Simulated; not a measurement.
# Charge state −2 of Ir_Mo in Na2MoO4 (Fd-3m), part 2 of 3

Aim: the structure, spin and electronic states of Ir_Mo in Na2MoO4 (Fd-3m) with charge −2. The model is a cell of 56 host atoms with 1 Mo taken out and 1 Ir put in.

Plane-wave PAW DFT, PBEsol; relaxation and single points of a defect supercell at fixed charge in a uniform background.

So far: The starting structure; Geometry, PBEsol.

## (2) Geometry, PBEsol (continued)

Level of this step: plane-wave PAW DFT, PBEsol; relaxation of all atoms of a defect supercell at fixed charge in a uniform background; PAW set soft_1.

Relaxation path:

```csv
step,energy less that of the first step (eV),largest force component (eV/Å)
1,0.0000,3.3568
2,-1.3258,0.7698
3,-1.4772,0.4200
4,-1.5019,0.3313
5,-1.5331,0.2743
6,-1.5928,0.3988
7,-1.5400,0.6731
8,-1.6240,0.1806
9,-1.6065,0.3289
10,-1.6387,0.0318
11,-1.6398,0.0322
12,-1.6400,0.0067
```

Relaxation steps 7, 9 were tried and not accepted.

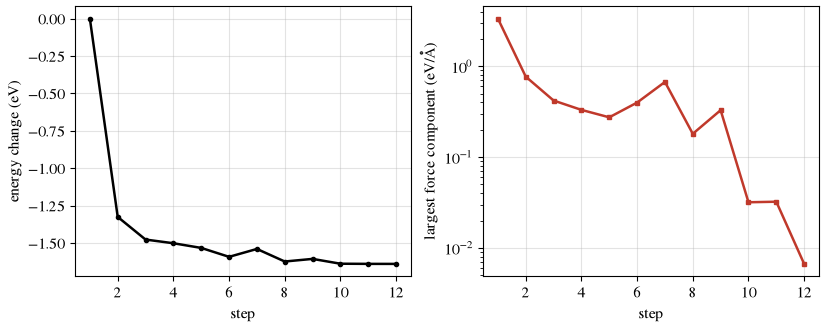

Energy and largest force along the relaxation.

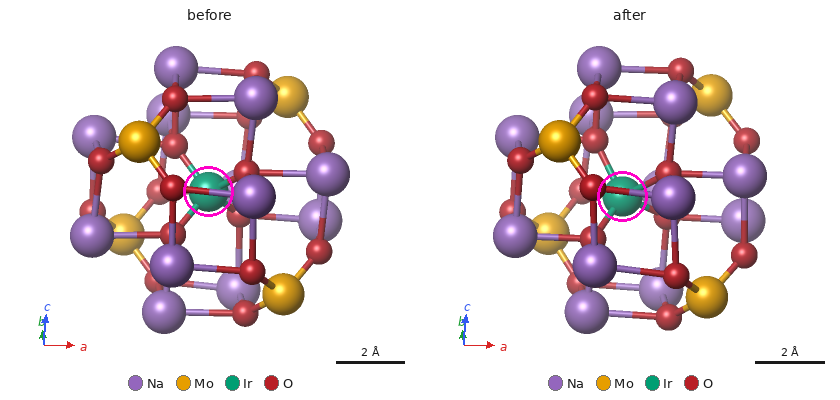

Before and after: the atoms that start within 5 Å of the centre. Ir20, which moves most, is ringed if it is among them.

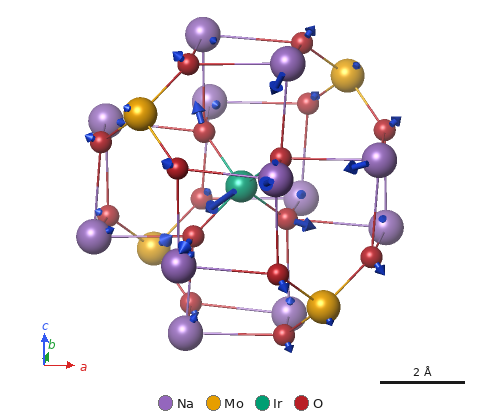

Displacements in the relaxation from the typed sites near the centre, exaggerated, the mean shift taken out; the longest in the cell stands for 0.38 Å.

The atoms that moved most (Å, from the sites as typed, ahead of the random displacement, the mean shift of all atoms taken out):

```csv
atom,dx,dy,dz,length
Ir20,-0.217,0.217,-0.217,0.376
Na7,-0.079,0.079,-0.177,0.209
Na11,-0.176,0.078,-0.079,0.208
Na3,-0.078,0.175,-0.079,0.208
O30,-0.056,0.056,0.147,0.167
O36,0.147,0.056,-0.056,0.167
O49,-0.056,-0.147,-0.056,0.167
Mo22,0.084,-0.084,0.084,0.146
```

The largest force component ends at 0.0067 eV/Å, within the tolerance of 0.01 eV/Å. The energy fell by 1.64 eV, counted from the randomly displaced start.

Neighbours of Ir20 at the end:

```csv
atom,distance (Å)
O36,1.849
O49,1.849
O30,1.849
O39,2.117
Mo22,3.412
O42,3.430
O26,3.430
O54,3.430
```

## (3) Single point

This run also reports how far each state near the gap is spread, and the spin density at the nuclei.

Contents of qm2_M1.point/input.yaml:

```yaml
crystal:
  checkpoint: "../qm2_M1.relax_smeared.run"
  host: checkpoint
total_charge: -2
basis:
  ecutwfc: 420
  xc_grid: 2
hamiltonian:
  xc: pbesol
  pseudopotentials: { kind: paw, paw: { folder: soft_1 }, xc_functional: pbe }
kpoints:
  mp_grid: { grid: [1, 1, 1] }
magnetization:
  spin_polarized: true
  initial_magnetization: 1
  spin_locking: { lock_magnetization: hard }
scf:
  occupations: { method: fermi_dirac, width: 0.01 }
  max_iter: 80
output:
  forces: true
  eigenvalues: true
  charged_corrections:
    epsilon: 2.94
    static_epsilon: 6.43
    defect_position: [0.5, 0.5, 0.5]
  eigenstates: { localisation: true }
  populations: true
  efg: {}
  band_densities: [{ bands: [v1, v1] }, { bands: [c1, c1] }]
  write_density: true
  write_potential: true
  volumetric_format: npy
  elf: true
checkpoint:
  read: "../qm2_M1.relax_smeared.run"
  write: "../qm2_M1.point.run"
  compress: false
  write_wavefunctions: false
  write_every: 100000
```

The run is started by

```console
> dft run input.yaml --threads 4 --pin off --max-ram 7536MiB --backend cpu --events-out ev --progress --plain --runs-dir out
```

Numbers of over 12 decimals in the logs are rounded to 6 here.

The program printed:

```text
[...]
crystal.checkpoint: the structure is that of <dir>, a `relax` run, at its step 12: its result, under pbesol at a charge of -2 e; 56 atoms read, 0 with a starting moment; crystal.structure_sha256 for this input is
Mo, Ir: output.efg is read without spin–orbit coupling, which moves field gradients at and beside such atoms by some per cent and up to a factor of two; PAW files take it under magnetization.noncollinear and magnetization.spin_orbit
[...]
Crystal: 56 atoms, lattice volume = 750.087 Å³
Basis set: ecut = 420 eV, 14771 PW (Γ), exchange–correlation on 128×128×128 points (8 copies of the dense FFT grid, shifted against one another)
Bands: 283, of which v1, the nominal top of the filled ones, is band 227 counted from 1 (226 counted from 0)
Symmetry: 1 space group operations
[...]
k-points: 1
[...]
Stability of the state it starts from, as read at its close in the collinear treatment: not read negative (Ritz values of 1 − χ₀K, real part plus size of imaginary part, from 1.0 to 1.2, by its mixing steps under no symmetry); [...]
Starting moments: Σ|m| = 1 μB on 56 of 56 sites; this step starts from the density that it was given
[...]
SCF iter   1: F=—  HF=-87655.218810 eV  |F-HF|=—  |Δ(HF+E_count)|=         —  Δρ=8.40e-7 (↑8.40e-7 ↓8.21e-7)  dr2=3.53e-8  dr2_m=8.88e-11  M=1.000 μB ∫|m|=1.100 μB  β_m=0.30  ethr=2.47e-11  ⟨swp⟩=3.0  Hψ=886  notcnv=0
[...]
spin=Collinear: Resta preconditioning applied to the charge; magnetization (m = ρ↑ − ρ↓) channel mixes plain (no charge-response kernel on spin).
SCF iter   2: F=-87655.218810 eV  HF=-87655.218810 eV  |F-HF|=6.55e-10  |Δ(HF+E_count)|=   5.40e-9  Δρ=2.31e-7 (↑2.31e-7 ↓2.28e-7)  dr2=1.44e-9  dr2_m=7.29e-12  M=1.000 μB ∫|m|=1.100 μB  ethr=7.80e-12  ⟨swp⟩=6.0  Hψ=2583  notcnv=0
SCF 1 converged in 2 iterations: F = -87655.218810 eV  dr2 = 1.44e-9
[...]
SCF converged after 2 iterations
[...]
Magnetization: 1.0000 μB (227.0000 up, 226.0000 down)
Absolute magnetization: 1.1048 μB (∫|ρ↑−ρ↓|, with the PAW one-centre terms)
[...]
Per-site moments (μB) at R_I (Å): [(0.000351966, 0.973595), (8.995768798142767e-6, 0.937994), (0.00311242, 0.918890), [... 53 left out ...]
Free energy (F): -87655.218810 eV
[...]
Internal energy: -87655.218810 eV  (E = F + TS)
E sigma→0 (E₀):  -87655.218810 eV
Entropy (-TS):   -0.000000 eV (-0.000 meV/atom)
Fermi energy:    8.214061 (↑ 8.216479, ↓ 8.164433) eV
[...]
--- Forces (eV/Å), atoms counted from 1 ---
  atom   1  Na     0.00012204    -0.00072731    -0.00024909
  atom   2  Na     0.00035384    -0.00063680    -0.00036509
  atom   3  Na    -0.00123124    -0.00345345    -0.00092274
  atom   4  Na    -0.00030713    -0.00033578     0.00074854
  [... 2 atoms left out ...]
  atom   7  Na    -0.00090128     0.00097388     0.00434795
  atom   8  Na     0.00000695    -0.00096100     0.00085782
  [... 2 atoms left out ...]
  atom  11  Na     0.00378047     0.00097196    -0.00098086
  [... 8 atoms left out ...]
  atom  20  Ir    -0.00667148     0.00619196    -0.00581555
  [... 9 atoms left out ...]
  atom  30  O      0.00036551    -0.00052007    -0.00301290
  [... 5 atoms left out ...]
  atom  36  O     -0.00276767    -0.00006584    -0.00056276
  [... 2 atoms left out ...]
  atom  39  O      0.00245328    -0.00254356     0.00322796
  [... 9 atoms left out ...]
  atom  49  O     -0.00045963     0.00319724    -0.00030899
  [... 7 atoms left out ...]
  max |Σ_I F_I| component: 3.47e-5 eV/Å
--- PAW observables at the nuclei: V_zz in 10²¹ V/m², potentials from the cell's mean, atoms counted from 1 ---
  [... 4 lines on atoms farther from the defect left out ...]
  atom   3  Na V_zz =    +1.443165   η = 0.9855   by run symmetry: allowed
            electrostatic potential = -979.158231 V   contact ρ = 5895.544907 e/Å³   contact ρ_s (e/Å³): all electrons +0.173239, valence +0.169816
  atom   4  Na V_zz =    +1.073154   η = 0.7175   by run symmetry: allowed
[...]
atom   7  Na V_zz =    +1.440888   η = 0.9848   by run symmetry: allowed
[...]
atom   8  Na V_zz =    +1.074245   η = 0.7196   by run symmetry: allowed
[...]
atom  11  Na V_zz =    +1.442766   η = 0.9855   by run symmetry: allowed
[...]
atom  20  Ir V_zz =   -65.481007   η = 0.0001   by run symmetry: allowed
[...]
atom  30  O  V_zz =   -11.976501   η = 0.7743   by run symmetry: allowed
[...]
atom  36  O  V_zz =   -11.982696   η = 0.7740   by run symmetry: allowed
[...]
atom  39  O  V_zz =   +12.473267   η = 0.0006   by run symmetry: allowed
[...]
atom  49  O  V_zz =   -11.985812   η = 0.7739   by run symmetry: allowed
[...]
--- Charged-cell corrections in eV (Makov–Payne, q = -2.000 e, ε = 2.940 of the electrons, 6.430 with the ions) ---
[...]
E_corr1          = +3.058925  (monopole, q²α_M/2εL)
  F Makov-Payne    = n/a  (the rows are of the electrons' constant alone; dft place-levels tells what screens the charge)
[...]
--- Band table (eV) ---
[...]
--- Löwdin populations: 56 sites ---
  site symbol       q [e]    m [muB]
     0     Na      8.2687     0.0006
     1     Na      8.2779     0.0004
     2     Na      8.2896     0.0080
     3     Na      8.2779     0.0004
  [... 2 atoms left out ...]
     6     Na      8.2896     0.0080
     7     Na      8.2780     0.0004
  [... 2 atoms left out ...]
    10     Na      8.2896     0.0080
  [... 8 atoms left out ...]
    19     Ir     15.6533     0.3819
  [... 9 atoms left out ...]
    29      O      6.8743     0.0217
  [... 5 atoms left out ...]
    35      O      6.8742     0.0216
  [... 2 atoms left out ...]
    38      O      7.0295     0.2959
  [... 9 atoms left out ...]
    48      O      6.8742     0.0215
  [... 7 atoms left out ...]
  spilling = 0.004983 (of n_electrons = 453.000000)
--- Band densities, each state counted as filled ---
  window                                       electrons  max residual (eV)  cut levels
  bands: [v1, v1]                    1.000000 + 1.000000             2.6e-5           1
  bands: [c1, c1]                    1.000000 + 1.000000             2.9e-5           2
```

Run time: 16 s. Hardware: 4 threads of Arm Neoverse V1, shared host; peak memory 1.4 GiB.

States next to the filling edge at the first k-point, on the run's own zero (eigenstates.tsv). The participation number counts the atoms that a state is spread over, of 56; bands count from 0.

```csv
spin,band,energy (eV),occupation,participation,largest share on,share
down,220,4.610,1.00,3.9,O49,0.29
down,221,4.638,1.00,6.2,O30,0.22
down,222,6.271,1.00,2.1,O39,0.67
down,223,6.271,1.00,2.1,O39,0.67
down,224,7.927,1.00,3.5,Ir20,0.48
down,225,7.927,1.00,3.5,Ir20,0.48
down,226,8.402,0.00,13.0,Mo18,0.18
down,227,8.402,0.00,13.0,Mo19,0.21
down,228,8.465,0.00,9.3,Mo17,0.18
down,229,8.494,0.00,9.9,Mo21,0.17
down,230,8.514,0.00,10.0,Mo22,0.22
up,221,4.598,1.00,3.9,O49,0.29
up,222,6.104,1.00,2.1,O39,0.68
up,223,6.105,1.00,2.1,O39,0.68
up,224,7.782,1.00,3.5,Ir20,0.48
up,225,7.782,1.00,3.5,Ir20,0.48
up,226,8.043,1.00,5.3,Ir20,0.36
up,227,8.397,0.00,13.1,Mo18,0.18
up,228,8.397,0.00,13.1,Mo19,0.19
up,229,8.467,0.00,9.9,Mo17,0.17
up,230,8.503,0.00,10.3,Mo22,0.21
up,231,8.503,0.00,10.3,Mo22,0.21
```

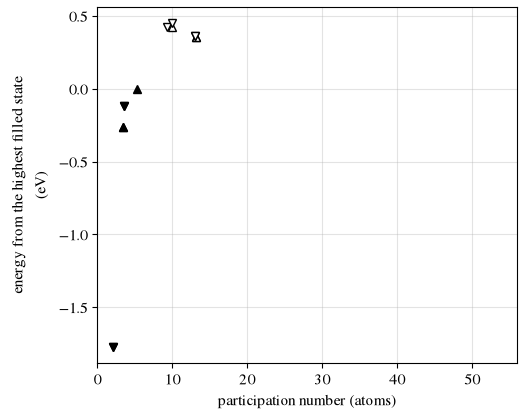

States next to the filling edge at the first k-point: energy against spread. Filled marks are occupied, open marks empty; triangles up and down are the spins.

Under PBEsol at the zone centre alone, the highest filled state is spin up, spread over 5 of 56 atoms, and the lowest empty one, 0.35 eV above it, is spin up, spread over 13 of 56 atoms.

Valence electrons by atom (Löwdin), nearest atoms first, with the excess over far atoms of the same element, which can also hold differences between inequivalent host sites (the log counts sites from 0):

```csv
atom,distance from the centre (Å),electrons,excess
Ir20,0.38,15.653,-
O39,1.74,7.030,0.321
O36,1.92,6.874,0.166
O30,1.93,6.874,0.166
O49,1.93,6.874,0.166
Na11,3.56,8.290,0.019
Na7,3.56,8.290,0.019
Na3,3.56,8.290,0.019
```

The largest moments in the atoms' spheres: O39 0.23, Ir20 0.19, O30 0.02, O36 0.02, O49 0.02, Mo22 0.02 μB.

Isotropic hyperfine couplings from the contact spin densities (Fermi contact term with core polarisation, no dipolar part), the largest:

```csv
atom,isotope,distance from the centre (Å),contact spin density (e/Å³),A (MHz)
Ir20,193Ir,0.38,12.5,161.5
O39,17O,1.74,1.17,-104.9
Na3,23Na,3.56,0.173,30.4
Na11,23Na,3.56,0.173,30.4
Na7,23Na,3.56,0.173,30.3
O46,17O,5.59,0.249,-22.3
Mo22,95Mo,3.79,0.480,-20.8
O31,17O,5.07,0.100,-9.0
O35,17O,5.08,0.100,-9.0
O51,17O,5.07,0.100,-9.0
```

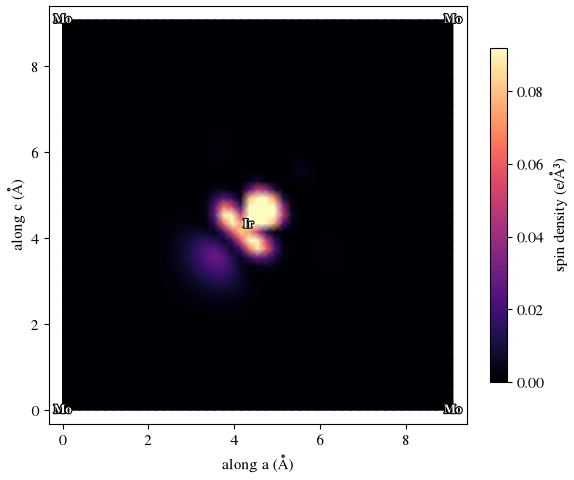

Spin density in the ac plane at fractional y = 0.500, through the centre, with atoms of Mo and Ir within 0.45 Å of it.

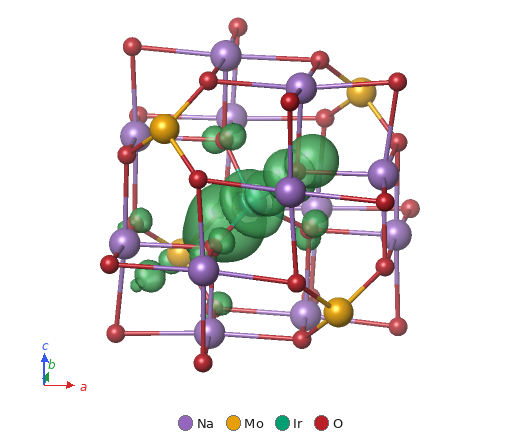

Surface of spin density = 0.018 e/Å³, which holds about 70 % of the integral of its size. Atoms within 5.5 Å of the centre are drawn.

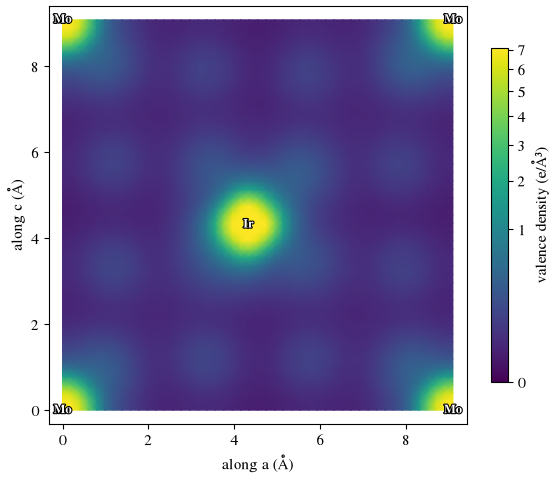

Valence density in the ac plane at fractional y = 0.500, through the centre, with atoms of Mo and Ir within 0.45 Å of it. It is the smooth field of the valence electrons, not physical close to the nuclei. The colour scale is stretched toward low values.

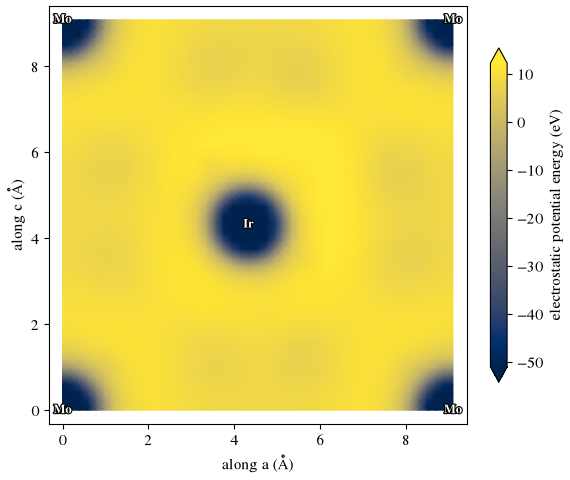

Electrostatic potential energy in the ac plane at fractional y = 0.500, through the centre, with atoms of Mo and Ir within 0.45 Å of it. With pseudopotentials it is smooth inside the atoms' cores, unlike the true potential.

(Continued in part 3 of 3.)

[Logs are printed without paths, hosts, clocks, repeated set-up lines and the standing remarks that a program may print on its own settings, such as how far it seeks lower states.]

[Hosts, paths, dates, database ids (printed as entryN), source tags and the programs' standing remarks are cut or masked in the printed files.]

[A defect's name tells the site on which it was built; relaxed atoms can leave that site.]

[For some hosts the program warned that the k-mesh of the response run may be too coarse for force constants and the static dielectric constant; such warnings are not shown here.]
